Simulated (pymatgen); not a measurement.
# Site occupancy in a powder pattern: Mg for Sr in BaSrEuCu₃O₇

BaSrEuCu₃O₇ (space group Pmm2, No. 25), a = 3.808 Å, b = 3.915 Å and c = 11.778 Å (computed by DFT). Kinematic patterns for X-rays of 1.2398 Å, with 10 %, 40 % and 50 % of the Sr atoms replaced at random by Mg. Each pattern is scaled to its strongest line.

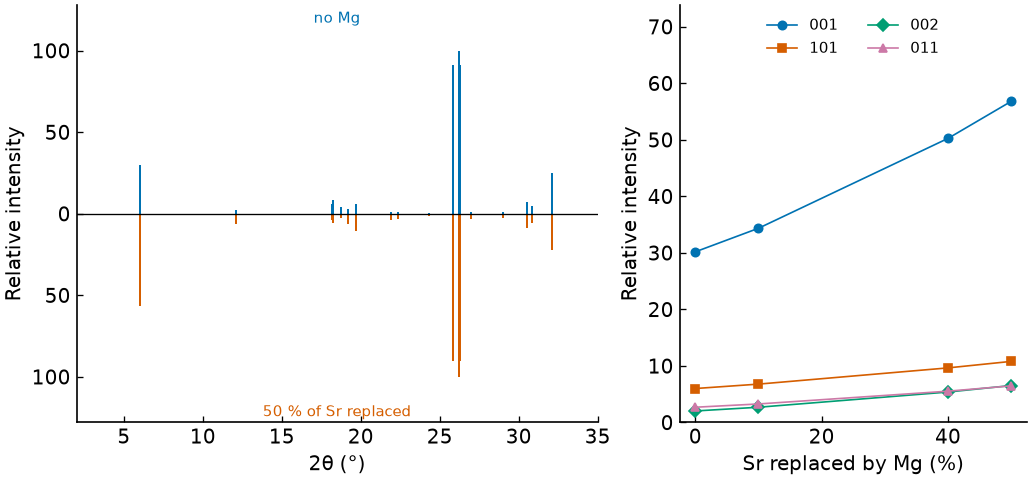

(001) at 6.03° changes most, from 30 % of the strongest line to 57 %. Mg has 12 electrons, Sr 38, so the site scatters X-rays less strongly, and lines in which it adds to or cancels the other atoms grow or fade. The cell was kept fixed, so the lines stay where they are; in a real solid solution the lattice constants would change too and shift them. Whether BaSrEuCu₃O₇ takes this structure at room conditions isn't tested here.

Measured cost of the runs behind these results (pymatgen, X-ray powder pattern, BaSrEuCu3O7): 4 runs, 2.2 to 2.3 s each, on 1 thread of Arm Neoverse N1, shared host.
